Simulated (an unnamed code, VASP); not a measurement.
# SnS: VASP beside the unnamed code

Aim: how closely do two programs agree when they are given the same cell, functional and k mesh?

Method: plane waves, with VASP 6.6.1 beside it; single point at LDA, in the unnamed code.

## 1. The starting structure

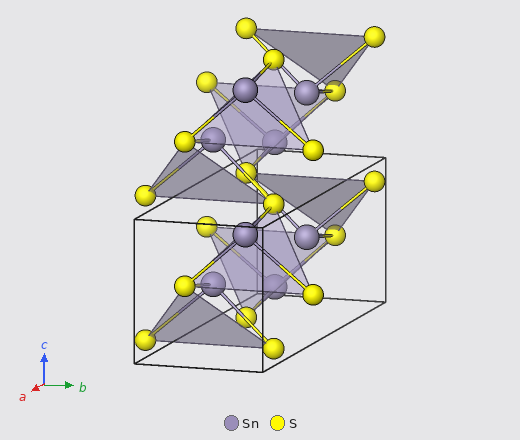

Start, viewed slightly off an axis; tin purple, sulfur yellow. 1×1×2 cells are drawn. Some periodic images of atoms are drawn too.

## 2. The unnamed code: single point, LDA

The unnamed code runs on its default PAW (the set named soft_2) files.

A single point gives forces, pressure and levels at one fixed geometry, so differences don't come from the geometry; what else differs is listed under the comparison.

File input.yaml:

```yaml
crystal:
  lattice:
    - [11.2, 0.0, 0.0]
    - [0.0, 3.987, 0.0]
    - [0.0, 0.0, 4.334]
  atoms:
    - { symbol: Sn, position: [0.8806, 0.75, 0.8802] }
    - { symbol: Sn, position: [0.6194, 0.25, 0.3802] }
    - { symbol: Sn, position: [0.3806, 0.75, 0.6198] }
    - { symbol: Sn, position: [0.1194, 0.25, 0.1198] }
    - { symbol: S, position: [0.1492, 0.75, 0.5207] }
    - { symbol: S, position: [0.3508, 0.25, 0.0207] }
    - { symbol: S, position: [0.6492, 0.75, 0.9793] }
    - { symbol: S, position: [0.8508, 0.25, 0.4793] }
hamiltonian:
  xc: lda
  pseudopotentials: { kind: paw }
kpoints:
  mp_grid: { grid: [3, 8, 7] }
scf:
  occupations: { method: gaussian, width: 0.01 }
  n_extra_bands: 6
output:
  forces: true
  stress: true
  eigenvalues: true
```

Started as:

```console
> dft run input.yaml --threads 4 --pin off --max-ram 9216MiB --backend cpu --events-out ev --progress --plain --runs-dir out
```

Numbers of over 12 decimals in the logs are rounded to 6 here.

Output:

```text
scf.n_extra_bands = 6 over 40 filled bands (N_el = 80.0): the run solves 46 bands
Engine: dft, aarch64-unknown-linux-gnu
Pseudopotentials: kind: paw
Pseudopotential: Sn, paw, valence charge 14, recommended cutoff 420 eV (normal), Sn.paw
Pseudopotential: S, paw, valence charge 6, recommended cutoff 420 eV (normal), S.paw
Functional definition: SPW92
  exchange = slater_x
  correlation = pw_c
Crystal: 8 atoms, lattice volume = 193.532 Å³
Basis set: ecut = 420 eV, 3783 PW (Γ)
Bands: 46, of which v1, the nominal top of the filled ones, is band 40 counted from 1 (39 counted from 0)
Symmetry: 8 space group operations
Space group: Pnma (ITA 62), of the structure as read, at distance tolerance 5.8e-5 Å
k-points: 40 of 168
Non-local potential: Sn, projectors of the file, l = 0: 2, l = 1: 2, l = 2: 2, l = 3: 2
Non-local potential: S, projectors of the file, l = 0: 2, l = 1: 2, l = 2: 2
PAW form: soft (Blöchl's): semilocal exchange-correlation on the pseudo side does not see the compensation charge
PAW frozen core: Sn, regenerated for the run's functional, and the local potential with it (the file was generated under x = pbe(κ = 0.804, μ = 0.219515), c = pbe(β = 0.066725))
PAW frozen core: S, regenerated for the run's functional, and the local potential with it (the file was generated under x = pbe(κ = 0.804, μ = 0.219515), c = pbe(β = 0.066725))
PAW one-centre angular grid: Sn, 590 points (default); XC on 64 Gauss nodes
PAW one-centre angular grid: S, 110 points (default); XC on 64 Gauss nodes
Initial density: superposition of atomic densities (neutral atoms: chi_scale 0, normalization atom), corrected by the library's trained network
Initial wavefunctions: pseudopotential atomic-orbital guess
Functional: x = slater, c = lda
SCF iter   1: F=—  HF=-27000.069922 eV  |F-HF|=—  |Δ(HF+E_count)|=         —  Δρ=7.18e-3  dr2=1.31e-1  ethr=1.77e-3  ⟨swp⟩=7.5  Hψ=7699  notcnv=0
preconditioner: auto → Resta (q_TF=auto, 2.355 Å⁻¹)  ε∞=3.3  [insulator: Δε(μ)=0.813 eV  Ē_g=15.739 eV  σ=0.010 eV  W_gap=1.00  n_scr=48 (ndim 8)  ℏωp=23.9 eV  f_vac=0.000  D(μ)=0.00/eV (n_scr^D=0)  ε∞_Penn≈3.3]
SCF iter   2: F=—  HF=-27000.028522 eV  |F-HF|=—  |Δ(HF+E_count)|=   4.14e-2  Δρ=3.02e-3  dr2=1.14e-2  ethr=1.64e-4  ⟨swp⟩=2.2  Hψ=2653  notcnv=0  defer=66
SCF iter   3: F=—  HF=-27000.024269 eV  |F-HF|=—  |Δ(HF+E_count)|=   4.25e-3  Δρ=8.44e-4  dr2=1.17e-3  ethr=1.42e-5  ⟨swp⟩=2.0  Hψ=3548  notcnv=0  defer=66
SCF iter   4: F=—  HF=-27000.023904 eV  |F-HF|=—  |Δ(HF+E_count)|=   3.66e-4  Δρ=2.03e-4  dr2=5.82e-5  ethr=1.46e-6  ⟨swp⟩=2.0  Hψ=2396  notcnv=0  defer=66
SCF iter   5: F=—  HF=-27000.023892 eV  |F-HF|=—  |Δ(HF+E_count)|=   1.11e-5  Δρ=3.31e-5  dr2=1.76e-6  ethr=7.28e-8  ⟨swp⟩=2.3  Hψ=2589  notcnv=0  defer=66
SCF iter   6: F=-27000.023893 eV  HF=-27000.023893 eV  |F-HF|=4.68e-8  |Δ(HF+E_count)|=   1.70e-7  Δρ=5.53e-6  dr2=6.51e-8  ethr=1.25e-10  ⟨swp⟩=9.8  Hψ=9553  notcnv=0
SCF 1 converged in 6 iterations: F = -27000.023893 eV  dr2 = 6.51e-8
  greatest PAW one-centre occupation: 0.993 electrons in one spin orbital (limit 2), on the Sn atom at site 2 (counted from 0), in its partial waves of l = 2
SCF converged after 6 iterations
Free energy (F): -27000.023893 eV
Harris-Foulkes:  -27000.023893 eV  (|F-HF|=4.68e-8)
Internal energy: -27000.023893 eV  (E = F + TS)
E sigma→0 (E₀):  -27000.023893 eV
Fermi energy:    8.369703 eV
--- Per-component energies (eV) ---
  E_band       = -424.102047
  E_kinetic    = 1173.069009
  E_local      = -4325.606276  (includes V_loc(G=0)·N_el)
  E_nonlocal   = 5.162378
  E_hartree    = 2447.738530
  E_xc         = -1902.760895
  E_vxc        = -746.508080  (∫ρ·V_xc dr)
  E_paw        = -18244.468375  (= ΣΔE_a)
  E_vpaw       = -1425.694018  (= ΣTr[D̂ρ^β])
  E_aug_tail   = 0.000005  (compensation charges beyond the density's cutoff)
  E_ewald      = -6155.470652
  E_core_change = 2.312383  (= ΣΔE_core)
  E_smearing   = -0.000000  (= −TS)
  E_closure    = 0.000000  (closes the sum)
  Σ components = -27000.023893   (vs F -27000.023893, Δ=0.00e0)
--- Forces (eV/Å), atoms counted from 1 ---
  atom   1  Sn    -0.04463331     0.00000000    -0.04499676
  atom   2  Sn     0.04463331     0.00000000    -0.04499676
  atom   3  Sn    -0.04463331     0.00000000     0.04499676
  atom   4  Sn     0.04463331     0.00000000     0.04499676
  atom   5  S     -0.01472089     0.00000000    -0.02758892
  atom   6  S      0.01472089     0.00000000    -0.02758892
  atom   7  S     -0.01472089     0.00000000     0.02758892
  atom   8  S      0.01472089     0.00000000     0.02758892
  max |Σ_I F_I| component: 8.67e-18 eV/Å
--- Stress (GPa, compression-positive) ---
       -2.195833       0.000000       0.000000
        0.000000      -2.438046       0.000000
        0.000000       0.000000      -2.462648
  P = ⅓ Tr σ = -2.3655 GPa (-23.655 kbar)
--- Band table (eV; the first three rows and the last of 40) ---
  k-point 0: bands = [... 36 lower, 6.1091, 6.7572, 7.1927, 7.4338, 8.8107, 10.8186, 10.8522, 10.9154, ... 2 higher]
  k-point 1: bands = [... 36 lower, 6.1368, 6.9360, 7.1535, 7.4443, 8.9256, 10.1615, 10.9028, 11.0544, ... 2 higher]
  k-point 2: bands = [... 36 lower, 6.5619, 7.0895, 7.3699, 7.7880, 9.1747, 9.4302, 10.0743, 10.3238, ... 2 higher]
  k-point 39: bands = [... 36 lower, 6.0015, 6.0015, 6.5051, 6.5051, 10.4277, 10.4277, 10.8082, 10.8082, ... 2 higher]
```

Wall time 6.6 s (4 threads of Arm Neoverse V1, shared host); peak memory 0.66 GiB; 25 s of CPU time.

The run ends at a pressure of -2.37 GPa, with forces up to 0.063 eV/Å.

## 3. VASP: single point, LDA

The same cell, functional (in two slightly different forms), mesh and smearing now go to VASP, with its own data sets and cutoff.

Lines of VASP's logs that name or quote its potential files are left out.

File INCAR:

```
SYSTEM = SnS
PREC = Accurate
ENCUT = 400
EDIFF = 1E-07
NELM = 100
ISMEAR = 0
SIGMA = 0.01
LREAL = .FALSE.
ALGO = Normal
GGA = CA
NBANDS = 49
LORBIT = 11
LWAVE = .FALSE.
LCHARG = .FALSE.
KPAR = 4
```

File POSCAR:

```
SnS
1.0
   11.2000000000      0.0000000000      0.0000000000
    0.0000000000      3.9870000000      0.0000000000
    0.0000000000      0.0000000000      4.3340000000
Sn S
4 4
Direct
    0.8806000000      0.7500000000      0.8802000000
    0.6194000000      0.2500000000      0.3802000000
    0.3806000000      0.7500000000      0.6198000000
    0.1194000000      0.2500000000      0.1198000000
    0.1492000000      0.7500000000      0.5207000000
    0.3508000000      0.2500000000      0.0207000000
    0.6492000000      0.7500000000      0.9793000000
    0.8508000000      0.2500000000      0.4793000000
```

File KPOINTS:

```
Automatic mesh
0
Gamma
3 8 7
0 0 0
```

The projector-augmented-wave data sets are Sn_d and S (PBE family, release 64).

Started as:

```console
> mpirun -np 4 vasp_std
```

Output:

```text
[banner, memory and clock lines left out]
running    4 mpi-ranks, on    1 nodes
 distrk:  each k-point on    1 cores,    4 groups
 distr:  one band on    1 cores,    1 groups

 POSCAR found type information on POSCAR SnS
 POSCAR found :  2 types and       8 ions
|                                                                             |
|               ----> ADVICE to this user running VASP <----                  |
|                                                                             |
|     You enforced a specific xc type in the INCAR file but a different       |
|     [... a line on the potential file left out ...]
|     I HOPE YOU KNOW WHAT YOU ARE DOING!                                     |
|                                                                             |

 LDA part: xc-table for (Slater(with rela. corr.)+CA(PZ))
 , standard interpolation
 POSCAR, INCAR and KPOINTS ok, starting setup
 FFT: planning ... GRIDC
 FFT: planning ... GRID_SOFT
 FFT: planning ... GRID
 WAVECAR not read
 entering main loop
       N       E                     dE             d eps       ncg     rms          rms(c)
DAV:   1     0.819182038839E+03    0.81918E+03   -0.32032E+04  4153   0.187E+03
DAV:   2     0.104293216228E+03   -0.71489E+03   -0.69359E+03  3928   0.546E+02
DAV:   3    -0.321496187818E+02   -0.13644E+03   -0.13006E+03  4755   0.198E+02
DAV:   4    -0.414773402977E+02   -0.93277E+01   -0.91838E+01  4674   0.535E+01
DAV:   5    -0.418335486424E+02   -0.35621E+00   -0.35535E+00  4709   0.109E+01    0.105E+01
DAV:   6    -0.406744782687E+02    0.11591E+01   -0.25282E+00  5562   0.909E+00    0.685E+00
DAV:   7    -0.406561831089E+02    0.18295E-01   -0.81284E-01  5166   0.359E+00    0.202E+00
DAV:   8    -0.406436516336E+02    0.12531E-01   -0.85556E-02  5495   0.181E+00    0.502E-01
DAV:   9    -0.406430552036E+02    0.59643E-03   -0.10005E-02  4775   0.544E-01    0.106E-01
DAV:  10    -0.406430722666E+02   -0.17063E-04   -0.82523E-04  5670   0.163E-01    0.697E-02
DAV:  11    -0.406430907590E+02   -0.18492E-04   -0.19446E-04  5351   0.734E-02    0.266E-02
DAV:  12    -0.406430807629E+02    0.99961E-05   -0.44598E-05  5392   0.406E-02    0.751E-03
DAV:  13    -0.406430811905E+02   -0.42760E-06   -0.37296E-06  4847   0.943E-03    0.247E-03
DAV:  14    -0.406430811789E+02    0.11658E-07   -0.25236E-07  3776   0.285E-03
   1 F= -.40643081E+02 E0= -.40643081E+02  d E =-.348299E-28
```

From OUTCAR (step 3):

```text
ion  position               nearest neighbor table
   1  0.881  0.750  0.880-   7 2.63   8 2.67   8 2.67   4 3.49   4 3.49
   2  0.619  0.250  0.380-   8 2.63   7 2.67   7 2.67   3 3.49   3 3.49
   3  0.381  0.750  0.620-   5 2.63   6 2.67   6 2.67   2 3.49   2 3.49
   4  0.119  0.250  0.120-   6 2.63   5 2.67   5 2.67   1 3.49   1 3.49
   5  0.149  0.750  0.521-   3 2.63   4 2.67   4 2.67
   6  0.351  0.250  0.021-   4 2.63   3 2.67   3 2.67
   7  0.649  0.750  0.979-   1 2.63   2 2.67   2 2.67
   8  0.851  0.250  0.479-   2 2.63   1 2.67   1 2.67

  LATTYP: Found a simple orthorhombic cell.
 ALAT       =     3.9870000000
 B/A-ratio  =     1.0870328568
 C/A-ratio  =     2.8091296714

 Subroutine GETGRP returns: Found  8 space group operations
 (whereof  2 operations were pure point group operations)

The static configuration has the point symmetry S_2 .
 The point group associated with its full space group is D_2h.

 Found     40 irreducible k-points:

   k-points           NKPTS =     40   k-points in BZ     NKDIM =     40   number of bands    NBANDS=     49

   dimension x,y,z NGX =    80 NGY =   28 NGZ =   28
   dimension x,y,z NGXF=   160 NGYF=   56 NGZF=   56

   ENCUT  =  400.0 eV  29.40 Ry    5.42 a.u.  18.26  6.50  7.07*2*pi/ulx,y,z

   NELECT =      80.0000    total number of electrons

 k-points in reciprocal lattice and weights: Automatic mesh
   0.00000000  0.00000000  0.00000000       0.006
   0.33333333  0.00000000  0.00000000       0.012
   0.00000000  0.12500000  0.00000000       0.012
   0.33333333  0.12500000  0.00000000       0.024
   0.00000000  0.25000000  0.00000000       0.012
   0.33333333  0.25000000  0.00000000       0.024
   0.00000000  0.37500000  0.00000000       0.012
   0.33333333  0.37500000  0.00000000       0.024
   0.00000000  0.50000000  0.00000000       0.006
[...]
0.00000000  0.50000000  0.42857143       0.012
   0.33333333  0.50000000  0.42857143       0.024

 average (electrostatic) potential at core
       1-100.4242       2-100.4242       3-100.4242       4-100.4242       5 -85.2655
       6 -85.2655       7 -85.2655       8 -85.2655

 E-fermi :   5.9784

 k-point     1 :       0.0000    0.0000    0.0000
  band No.  band energies     occupation
    ...
     36       3.8224      2.00000
     37       4.0514      2.00000
     38       4.7260      2.00000
     39       5.1498      2.00000
     40       5.3951      2.00000
     41       6.7635      0.00000
     42       8.7727      0.00000
     43       8.8050      0.00000
     44       8.8685      0.00000
     45       9.2025      0.00000
    ...

 k-point     2 :       0.3333    0.0000    0.0000
  band No.  band energies     occupation
    ...
     36       3.6958      2.00000
     37       3.9400      2.00000
     38       3.9463      2.00000
     39       5.2444      2.00000
     40       5.3644      2.00000
     41       7.8438      0.00000
     42       8.5288      0.00000
     43       8.5845      0.00000
     44       8.9286      0.00000
     45       9.5696      0.00000
    ...

 k-point     3 :       0.0000    0.1250    0.0000
  band No.  band energies     occupation
    ...
     36       3.8670      2.00000
     37       4.0500      2.00000
     38       5.0331      2.00000
     39       5.1510      2.00000
     40       5.3386      2.00000
     41       6.8997      0.00000
     42       8.3596      0.00000
     43       8.9362      0.00000
     44       9.0064      0.00000
     45       9.1350      0.00000
    ...

  Total       -2.4685377     -2.7619086     -2.7586895      0.0000000      0.0000000      0.0000000
  in kB      -20.4360606    -22.8647636    -22.8381137      0.0000000      0.0000000      0.0000000
  external PRESSURE =     -22.0463126 kB  Pullay stress =       0.0000000 kB

  energy-cutoff  :      400.00
  volume of cell :      193.53
      direct lattice vectors                 reciprocal lattice vectors
    11.200000000  0.000000000  0.000000000     0.089285714  0.000000000  0.000000000
     0.000000000  3.987000000  0.000000000     0.000000000  0.250815149  0.000000000
     0.000000000  0.000000000  4.334000000     0.000000000  0.000000000  0.230733733

 POSITION                                       TOTAL-FORCE (eV/Angst)
 -----------------------------------------------------------------------------------
      9.86272      2.99025      3.81479        -0.015950     -0.000000     -0.023428
      6.93728      0.99675      1.64779         0.015950      0.000000     -0.023428
      4.26272      2.99025      2.68621        -0.015950     -0.000000      0.023428
      1.33728      0.99675      0.51921         0.015950      0.000000      0.023428
      1.67104      2.99025      2.25671        -0.025409     -0.000000     -0.011008
      3.92896      0.99675      0.08971         0.025409     -0.000000     -0.011008
      7.27104      2.99025      4.24429        -0.025409     -0.000000      0.011008
      9.52896      0.99675      2.07729         0.025409     -0.000000      0.011008
 -----------------------------------------------------------------------------------
    total drift:                                0.000000      0.000000      0.000000

  FREE ENERGIE OF THE ION-ELECTRON SYSTEM (eV)
  ---------------------------------------------------
  free  energy   TOTEN  =       -40.6430811789 eV

  energy  without entropy=      -40.6430811789  energy(sigma->0) =      -40.64308118

 total charge
# of ion       s       p       d       tot
------------------------------------------
    1        1.335   0.765  10.014  12.114
    2        1.335   0.765  10.014  12.114
    3        1.335   0.765  10.014  12.114
    4        1.335   0.765  10.014  12.114
    5        1.345   2.305   0.000   3.651
    6        1.345   2.305   0.000   3.651
    7        1.345   2.305   0.000   3.651
    8        1.345   2.305   0.000   3.651
--------------------------------------------------
tot         10.722  12.281  40.056  63.059

[... 3 further parts left out ...]
```

The run ends at a pressure of -2.20 GPa, with forces up to 0.028 eV/Å.

## 4. Differences

Known differences besides the PAW data sets themselves: the two LDA forms differ slightly; the cutoff is 420 eV in the unnamed code and 400 eV in VASP; the unnamed code makes its cores anew for this functional, VASP keeps those of its PBE data sets. Total energies have different zeros and are not compared.

Compared:

```csv
quantity,unnamed code,VASP,difference
pressure (GPa),-2.37,-2.20,-0.16
gap on the k mesh (eV),0.882,0.860,+0.022
```

At this near-relaxed geometry the largest component of a force difference is 29 meV/Å.

## 5. Further runs

The difference is large enough to ask for its cause, so further runs change the set-up of one program at a time, as the table lists.

```csv
run,r.m.s. force difference (meV/Å)
as above,17
"cores kept as stored, as VASP does, whose cores stay as stored",14
The unnamed code's all-electron LAPW method,17
The unnamed code's larger PAW set (cutoff 770 eV),17
norm-conserving potentials (cutoff 980 eV),5.7
```

Wall times of the further runs, in the table's order: the unnamed code 6.6 s, the unnamed code 48 s, the unnamed code 26 s and the unnamed code 20 s, on 4 threads of Arm Neoverse V1, shared host.

## 6. Results

| Quantity | Value |
| --- | --- |
| r.m.s. force difference (single point, LDA) | 17 meV/Å |

The r.m.s. force difference is 17 meV/Å (single point, LDA), beyond the 12 meV/Å picked in this series as the mark of a large difference. For single point, LDA: with norm-conserving potentials (cutoff 980 eV) the r.m.s. force difference shrinks in size, from 17 to 5.7 meV/Å. The all-electron run, which needs no data set, lies 17 meV/Å from VASP, against 17 for the unnamed code's PAW result. Differences of this kind measure data sets and numerical settings, not the functional's error against experiment.

[Lines on the potential files, build, host, timing and source positions are cut from VASP's logs without a mark.]

[Logs are printed without paths, hosts, clocks, repeated set-up lines and the standing remarks that a program may print on its own settings, such as how far it seeks lower states.]

[Hosts, paths, dates, database ids (printed as entryN), source tags and the programs' standing remarks are cut or masked in the printed files.]
